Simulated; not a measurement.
# Sharvin conductance of Co (P6_3/mmc), part 3 of 5

Wanted: the ballistic conductance of Co (P6_3/mmc) along low-index directions, as a figure of merit for narrow wires.

unnamed code; plane-wave DFT, PBE, PAW files, collinear spin; ballistic transport by layer matching (Landauer), zero bias.

So far, lead conductance per cell (G₀): step 3 (current along the normal of (001)) 0.939.

### Step 5. Current along the normal of (110)

System of this step: Co. The structure is hexagonal, space group P6_3/mmc (No. 194). Conventional cell: a = 2.505 Å, b = 2.505 Å, c = 4.089 Å, α = 90.00°, β = 90.00°, γ = 120.00°. Co has 12 Co at 2.50 to 2.51 Å nearest. built on the (1 1 0) plane.

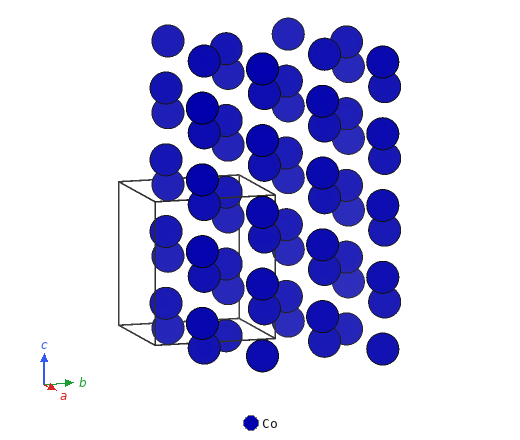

The cell of this step (cobalt blue). 2×2×2 cells are drawn. Some periodic images of atoms are drawn too.

input.yaml

```yaml
crystal:
  lattice:
    - [4.0893, 0.0, 0.0]
    - [0.0, 4.3394800933, 0.0]
    - [0.0, 0.0, 5.0108]
  atoms:
    - { symbol: Co, position: [0.25, 0.3333333333, 0.0], spin: 2.0 }
    - { symbol: Co, position: [0.75, 0.6666666667, 0.0], spin: 2.0 }
    - { symbol: Co, position: [0.75, 0.1666666667, 0.25], spin: 2.0 }
    - { symbol: Co, position: [0.25, 0.8333333333, 0.25], spin: 2.0 }
    - { symbol: Co, position: [0.25, 0.3333333333, 0.5], spin: 2.0 }
    - { symbol: Co, position: [0.75, 0.6666666667, 0.5], spin: 2.0 }
    - { symbol: Co, position: [0.75, 0.1666666667, 0.75], spin: 2.0 }
    - { symbol: Co, position: [0.25, 0.8333333333, 0.75], spin: 2.0 }
magnetization:
  spin_polarized: true
hamiltonian:
  xc: pbe
scf:
  occupations: { method: fermi_dirac, width: 0.1 }
kpoints:
  mp_grid: { grid: [10, 9, 8] }
output:
  transmission:
    leads: [[0, 0]]
    kmesh: [20, 20]
    e_range: [-0.27, 0.27]
    de: 0.036
```

Command:

```bash
$ dft run input.yaml --threads 4 --pin off --max-ram 15360MiB --backend cpu --events-out ev --progress --plain --runs-dir out
```

Numbers of over 12 decimals in the logs are rounded to 6 here.

Output:

```text
[...]
Crystal: 8 atoms, lattice volume = 88.919 Å³
Basis set: ecut = 420 eV, 1715 PW (Γ)
Bands: 92, of which v1, the nominal top of the filled ones, is band 68 counted from 1 (67 counted from 0)
Symmetry: 32 space group operations
[...]
k-points: 150 of 720
[...]
Starting moments: Σ|m| = 16 μB on 8 of 8 sites
[...]
SCF iter   1: F=—  HF=-41006.899852 eV  |F-HF|=—  |Δ(HF+E_count)|=         —  Δρ=7.74e-2 (↑5.47e-2 ↓7.74e-2)  dr2=8.72e0  dr2_m=2.26e-1  M=13.928 μB ∫|m|=14.541 μB  β_m=0.30  ethr=3.10e-3  ⟨swp⟩=4.9  Hψ=83895  notcnv=0  defer=1072
[...]
SCF iter  11: F=-41009.300990 eV  HF=-41009.300990 eV  |F-HF|=5.37e-9  |Δ(HF+E_count)|=   2.73e-8  Δρ=2.06e-6 (↑1.32e-6 ↓2.06e-6)  dr2=5.83e-9  dr2_m=1.56e-10  M=13.001 μB ∫|m|=14.359 μB  ethr=7.26e-11  ⟨swp⟩=6.2  Hψ=105849  notcnv=0
SCF 1 converged in 11 iterations: F = -41009.300990 eV  dr2 = 5.83e-9
[...]
transmission: 175 of 1694 steps passed
transmission: 343 of 1694 steps passed
[...]
transmission: 1694 of 1694 steps passed
SCF converged after 11 iterations
Magnetization: 13.0012 μB (74.5006 up, 61.4994 down)
Absolute magnetization: 14.3625 μB (∫|ρ↑−ρ↓|, with the PAW one-centre terms)
[...]
Per-site moments (μB) at R_I (Å): [(1.702741, 1.033141), (1.702741, 1.033141), (1.702741, 1.033141), (1.702741, 1.033141), (1.702741, 1.033141), (1.702741, 1.033141), (1.702741, 1.033141), (1.702741, 1.033141)]
Free energy (F): -41009.300990 eV
[...]
Internal energy: -41009.048942 eV  (E = F + TS)
E sigma→0 (E₀):  -41009.174966 eV
Entropy (-TS):   -0.252048 eV (-31.506 meV/atom)
Fermi energy:    18.172755 eV
[...]
--- Band table (eV; the first three rows and the last of 300) ---
  k-point 0 ↑: bands = [... 64 lower, 17.2906, 17.2910, 17.3270, 17.3270, 17.4560, 17.4640, 17.4640, 17.4929, ... 20 higher]
  k-point 1 ↑: bands = [... 64 lower, 16.9482, 17.2964, 17.3032, 17.3345, 17.3567, 17.4347, 17.4603, 17.4700, ... 20 higher]
  k-point 2 ↑: bands = [... 64 lower, 17.0615, 17.1031, 17.2741, 17.2947, 17.3316, 17.3783, 17.3919, 17.4123, ... 20 higher]
  k-point 149 ↓: bands = [... 64 lower, 19.1439, 19.1439, 19.1439, 19.1439, 19.3456, 19.3456, 19.3456, 19.3456, ... 20 higher]
--- Transmission ---
  basis      : 151 plane waves across, 7 finite elements along
  points     : 121, standing for a mesh of 20 x 20
[...]
crystal 0  : Co8, at the sites [0, 0], period 5.0108 Å: whole cells are its period
[...]
filled         : 6.7 meV over the level at which it is neutral
    channels       : 2.235000e0 up, 2.637500e0 down
[...]
```

Run time: 10 min. Hardware: 4 threads of Intel Xeon 6975P-C (Granite Rapids), shared host; peak memory 1.9 GiB; 37 min of CPU time.

This step gave:

| Property | Result |
| --- | --- |
| free energy | -41009.3010 eV |
| energy at zero smearing | -41009.1750 eV |
| magnetization | 13.00 μB |
| absolute magnetization | 14.36 μB |
| site moments | 1.703, 1.703, 1.703, 1.703, 1.703, 1.703, 1.703, 1.703 μB |
| cell area | 17.75 Å² |
| ballistic conductance of the lead | 1.08e15 S/m² |
| estimated errors of the lead's conductance | 0, 3.5, 0 % (band edges, k-mesh, distance from neutral) |
| lead conductance per cell | 2.463 G₀ |

Per spin. Table of open channels, zone mean by energy, zero at the Fermi level:

```csv
energy (eV),lead up,lead down
-0.270,2.02,2.71
-0.234,2.06,2.64
-0.198,2.12,2.73
-0.162,2.14,2.83
-0.126,2.15,2.56
-0.090,2.18,2.63
-0.054,2.21,2.73
-0.018,2.23,2.68
0.018,2.23,2.64
0.054,2.25,2.76
0.090,2.29,2.86
0.126,2.33,2.73
0.162,2.33,2.85
0.198,2.37,2.93
0.234,2.39,2.92
0.270,2.4,2.98
```

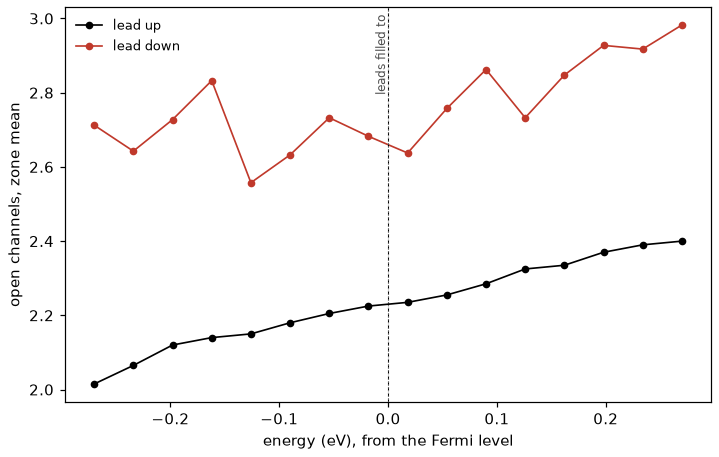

Open channels, zone mean, plotted against energy.

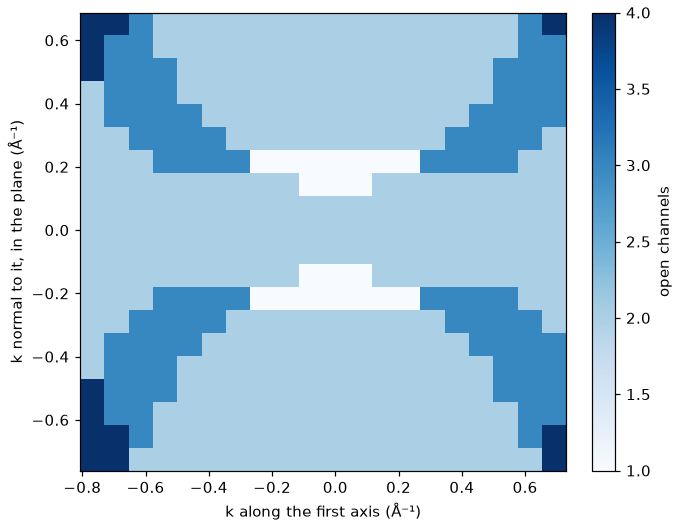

Open channels over k1 and k2. At -0.0180 eV from the Fermi level (the log's summary may quote the solved energy on the other side of it), spin up.

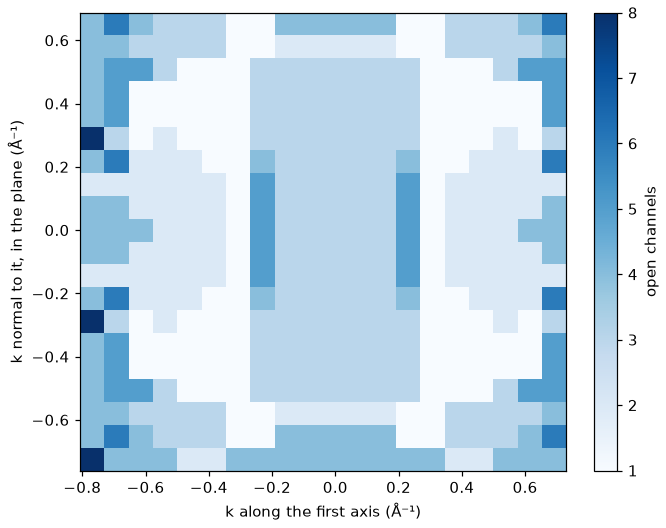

Open channels over k1 and k2. At -0.0180 eV from the Fermi level (the log's summary may quote the solved energy on the other side of it), spin down.

Spin up, k parallel (0, 0); listed up to 1.5 Å⁻¹. Im kz of the slowest decaying states against energy, zero at the Fermi level:

```csv
energy (eV),decay 1 (Å⁻¹),decay 2 (Å⁻¹),decay 3 (Å⁻¹),decay 4 (Å⁻¹)
-0.270,0.312,0.338,0.505,0.513
-0.234,0.326,0.350,0.479,0.527
-0.198,0.339,0.362,0.461,0.541
-0.162,0.350,0.373,0.448,0.553
-0.126,0.361,0.383,0.437,0.565
-0.090,0.371,0.393,0.427,0.576
-0.054,0.380,0.403,0.419,0.586
-0.018,0.389,0.411,0.412,0.596
0.018,0.397,0.404,0.421,0.605
0.054,0.397,0.405,0.430,0.614
0.090,0.390,0.412,0.438,0.622
0.126,0.383,0.418,0.447,0.630
0.162,0.377,0.425,0.455,0.638
0.198,0.370,0.430,0.462,0.645
0.234,0.364,0.436,0.470,0.652
0.270,0.357,0.441,0.478,0.659
```

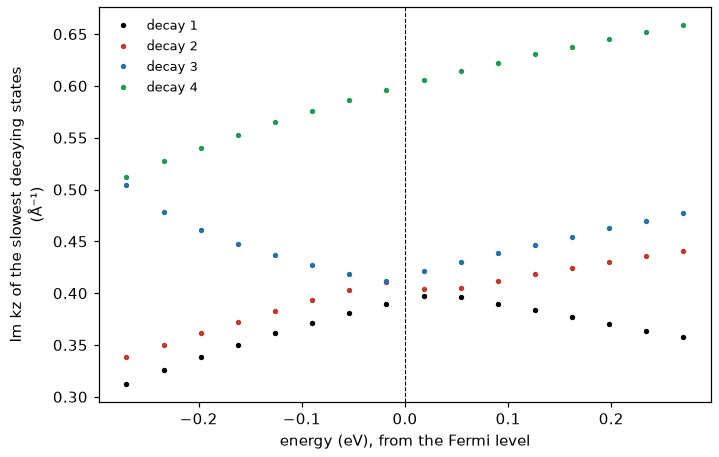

Im kz of the slowest decaying states against energy.

Spin down, k parallel (0, 0); listed up to 1.5 Å⁻¹. The Im kz of the slowest decaying states by energy, zero at the Fermi level:

```csv
energy (eV),decay 1 (Å⁻¹),decay 2 (Å⁻¹),decay 3 (Å⁻¹),decay 4 (Å⁻¹)
-0.270,0.0720,0.164,0.435,0.486
-0.234,0.0858,0.202,0.457,0.486
-0.198,0.0984,0.231,0.477,0.487
-0.162,0.113,0.255,0.487,0.495
-0.126,0.146,0.275,0.487,0.513
-0.090,0.0806,0.0867,0.289,0.292
-0.054,0.105,0.152,0.306,0.428
-0.018,0.114,0.195,0.318,0.485
0.018,0.120,0.229,0.328,0.485
0.054,0.125,0.258,0.335,0.484
0.090,0.128,0.282,0.340,0.483
0.126,0.131,0.303,0.344,0.482
0.162,0.133,0.322,0.345,0.480
0.198,0.135,0.339,0.344,0.479
0.234,0.137,0.342,0.355,0.477
0.270,0.137,0.337,0.369,0.475
```

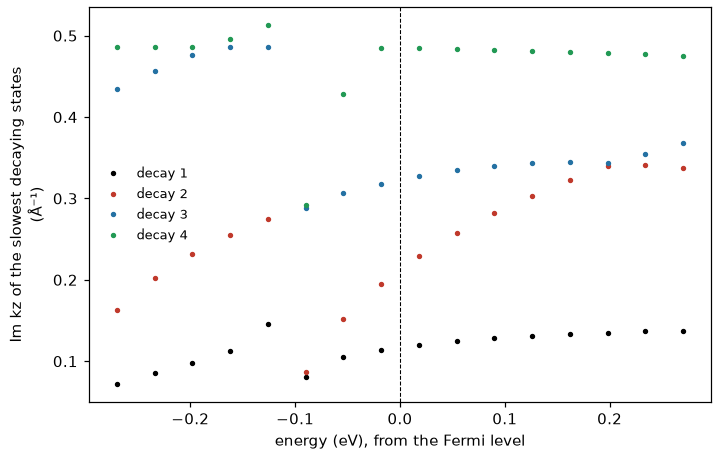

Im kz of the slowest decaying states against energy.

The ballistic conductance of the lead is 1.1e15 S/m², 2.8 % over the 1.0e15 S/m² of the last finished run, within the error estimates, leads' steps apart, of 3.7 and 3.5 %.

(Continued in part 4 of 5.)

[Logs are printed without paths, hosts, clocks, repeated set-up lines and the standing remarks that a program may print on its own settings, such as how far it seeks lower states.]

[Hosts, paths, dates, database ids (printed as entryN), source tags and the programs' standing remarks are cut or masked in the printed files.]
